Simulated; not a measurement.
**Run report: C₂H₂F₆Ge, single-point calculation**

- system: C₂H₂F₆Ge (Ge(CF3)2H2)
- method: RKS B97/pcseg-2

The geometry comes from this level: r2SCAN-D4/def2-SVP.

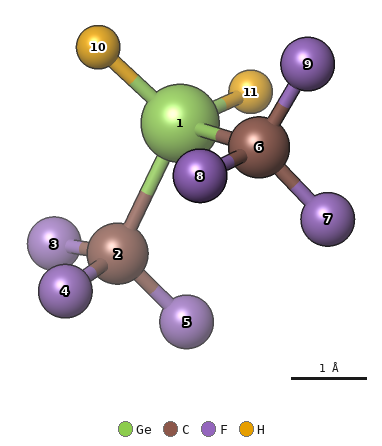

**Figure 1.** The input geometry (ball-and-stick view, seen at a tilt; atoms are numbered from 1 in the order of the input). Sticks mark near contacts.

**Input**
```yaml
crystal:
  periodic: [false, false, false]
  atoms:
    - {symbol: Ge, position_ang: [-0.715657, 0.010806, -0.507762]}
    - {symbol: C, position_ang: [-0.661336, -0.017766, 1.482494]}
    - {symbol: F, position_ang: [-1.896525, 0.114311, 2.003804]}
    - {symbol: F, position_ang: [0.092551, 0.985305, 1.966295]}
    - {symbol: F, position_ang: [-0.147959, -1.171060, 1.945856]}
    - {symbol: C, position_ang: [1.180841, 0.008998, -1.113768]}
    - {symbol: F, position_ang: [1.844786, -1.063263, -0.646101]}
    - {symbol: F, position_ang: [1.833495, 1.106141, -0.691686]}
    - {symbol: F, position_ang: [1.260921, -0.018379, -2.458238]}
    - {symbol: H, position_ang: [-1.386367, 1.301025, -0.972588]}
    - {symbol: H, position_ang: [-1.404750, -1.256116, -1.008296]}
basis:
  gaussian: {orbitals: pcseg-2}
hamiltonian: {xc: {name: B97}}
scf: {lower_state_search: off}
```

Run as:
```bash
dft run in.yaml --threads 4 --pin off --events-out ev --progress --plain --max-ram 4787MiB
```

**Output**
```
Functional definition: B97
  name "B97"
  cite "Becke, J. Chem. Phys. 107, 8554 (1997) doi:10.1063/1.475007"
  parameter cx = 0.1943
  parameter cx0 = 0.8094
  parameter cx1 = 0.5073
  parameter cx2 = 0.7481
  parameter css0 = 0.1737
  parameter css1 = 2.3487
  parameter css2 = -2.4868
  parameter cos0 = 0.9454
  parameter cos1 = 0.7471
  parameter cos2 = -4.5961
  exchange = spin_sum(e_x_unif_s*poly(b97_u_x, cx0, cx1, cx2)) + cx*exact_x
  correlation = spin_sum(e_c_pw_same_spin*poly(b97_u_same, css0, css1, css2))
      + integral(e_c_pw_opposite_spin*poly(b97_u_opposite, cos0, cos1, cos2))
these checks for a lower state are left out or cut short: stability, starts, cluster_reference, orbital_swaps, neighbouring_geometries, increment
1734 factors; their error is unknown
mean field evaluation 1: about -74922.1987 eV, gradient 5.4e1 eV
mean field evaluation 2: about -74918.4940 eV, gradient 7.5e1 eV
mean field evaluation 4: about -74925.7501 eV, gradient 1.8e0 eV
mean field evaluation 8: about -74925.7565 eV, gradient 1.7e-1 eV
mean field evaluation 16: about -74925.9185 eV, gradient 2.1e-4 eV
mean field -74925.91853239 eV, -2753.4767194537 hartree, gradient 3.7e-6 eV, S^2 0.000000; 0 other end points of the search recorded, 0 dependent functions left out
reference -74925.91855952 eV, -2753.4767204508 hartree; 50, 50 occupied and 261, 261 virtual orbitals, 1734 factors
Total energy: -74925.91855952 eV, -2753.4767204508 hartree
Checks for a lower state left out: stability, starts, cluster_reference, orbital_swaps, neighbouring_geometries, increment
```

**Results in brief**

- outcome: converged
- total energy: −74925.9186 eV
- hardware: 4 threads of Arm Neoverse V2, 23 GiB of memory available, shared host
- wall time: 6 s (CPU time 21 s)
- peak memory: 0.93 GiB
